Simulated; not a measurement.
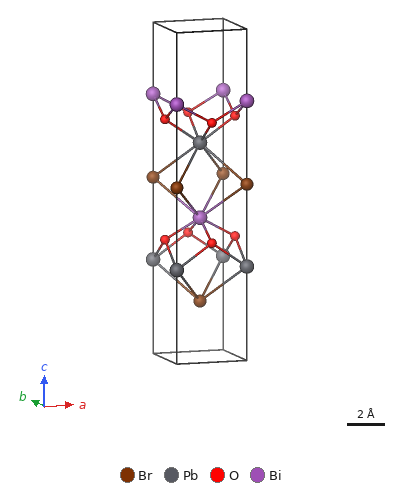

The structure as given in the input (ball-and-stick view of the cell of the calculation, with the vacuum cut short, seen slightly off an axis). An atom can appear more than once, as a periodic image.

## Run report: BiPbBrO₂, geometry relaxation (part 1 of 4)

The run: geometry relaxation of BiPbBrO₂ (slab, 10 atoms in the cell). Method and program: DFT PBE, scalar-relativistic, plane waves, PAW, no spin polarisation.

The structure derives from a Materials Project entry. The input holds or restrains some coordinates. Forces given for the steps count only the free coordinates. It belongs to a series of runs on one base structure; here: clean surface, atoms relaxed.

**The input**
```yaml
crystal:
  lattice:
    - [4.009902, 0.0, 0.0]
    - [0.0, 4.009902, 0.0]
    - [0.0, 0.0, 28.166466221]
  atoms:
    - { symbol: Br, position: [0.5, 0.5, 0.3017772955] }
    - { symbol: Pb, position: [0.0, 0.0, 0.3758425017] }
    - { symbol: O, position: [0.0, 0.5, 0.4247888541] }
    - { symbol: O, position: [0.5, 0.0, 0.4247888541] }
    - { symbol: Bi, position: [0.5, 0.5, 0.4640229319] }
    - { symbol: Br, position: [0.0, 0.0, 0.5359770681] }
    - { symbol: Pb, position: [0.5, 0.5, 0.6100422743] }
    - { symbol: O, position: [0.5, 0.0, 0.6589886267] }
    - { symbol: O, position: [0.0, 0.5, 0.6589886267] }
    - { symbol: Bi, position: [0.0, 0.0, 0.6982227045] }
basis:
  ecutwfc: 420.0
  fft_grid_basis: typed
kpoints:
  mp_grid: { grid: [7, 7, 1] }
hamiltonian:
  xc: pbe
  pseudopotentials: { kind: paw }
scf:
  occupations: { method: gaussian, width: 0.05 }
output:
  forces: true
  eigenvalues: true
efield:
  axis: 3
  dipole_correction: true
  ramp_width: 0.04
relax:
  adjacent_minimum: "off"
  f_tol: 0.04
  max_steps: 40
  constraints: [{ sites: [0, 1, 2, 3, 4] }]
```

Command:
```bash
dft run input.yaml --threads 2 --pin off --max-ram 4423MiB --backend cpu --events-out ev --progress --plain --runs-dir out
```

**The program's output**
```
Engine: dft, aarch64-unknown-linux-gnu
Pseudopotentials: kind: paw
Pseudopotential: Br, paw, valence charge 7, recommended cutoff 420 eV (normal), Br.paw
Pseudopotential: Pb, paw, valence charge 14, recommended cutoff 420 eV (normal), Pb.paw
Pseudopotential: O, paw, valence charge 6, recommended cutoff 420 eV (normal), O.paw
Pseudopotential: Bi, paw, valence charge 15, recommended cutoff 420 eV (normal), Bi.paw
Functional definition: PBE
  parameter kappa = 0.804
  parameter beta = 0.06672455060314922
  exchange = pbe_x(kappa = kappa, mu = beta*pi^2/3)
  correlation = pbe_c(beta = beta)
Crystal: 10 atoms, lattice volume = 452.897 Å³
Basis set: ecut = 420 eV, 8863 PW (Γ), exchange–correlation on 54×54×384 points (8 copies of the dense FFT grid, shifted against one another)
Bands: 58, of which v1, the nominal top of the filled ones, is band 48 counted from 1 (47 counted from 0)
Symmetry: 8 space group operations
Space group: P4mm (ITA 99), of the structure as read, at distance tolerance 7.7e-5 Å
k-points: 10 of 49
Non-local potential: Br, projectors of the file, l = 0: 2, l = 1: 2, l = 2: 2
Non-local potential: Pb, projectors of the file, l = 0: 2, l = 1: 2, l = 2: 2, l = 3: 2
Non-local potential: O, projectors of the file, l = 0: 2, l = 1: 2, l = 2: 1
Non-local potential: Bi, projectors of the file, l = 0: 2, l = 1: 2, l = 2: 2, l = 3: 2
PAW form: soft (Blöchl's): semilocal exchange-correlation on the pseudo side does not see the compensation charge
PAW one-centre angular grid: Br, 110 points (default); XC on 64 Gauss nodes
PAW one-centre angular grid: Pb, 590 points (default); XC on 64 Gauss nodes
PAW one-centre angular grid: O, 110 points (default); XC on 64 Gauss nodes
PAW one-centre angular grid: Bi, 590 points (default); XC on 64 Gauss nodes
Initial density: superposition of atomic densities (neutral atoms: chi_scale 0, normalization atom), corrected by the library's trained network
Initial wavefunctions: pseudopotential atomic-orbital guess
Functional: x = pbe(κ = 0.804, μ = 0.2195149727645171), c = pbe(β = 0.06672455060314922)
```

Run time: the PBE relaxation behind this (10 atoms in its input) needed 5.4 min of wall time on 2 threads of Arm Neoverse N1, with a peak memory of 1 GiB. The host was shared, so the time is rough. The program was a development build.
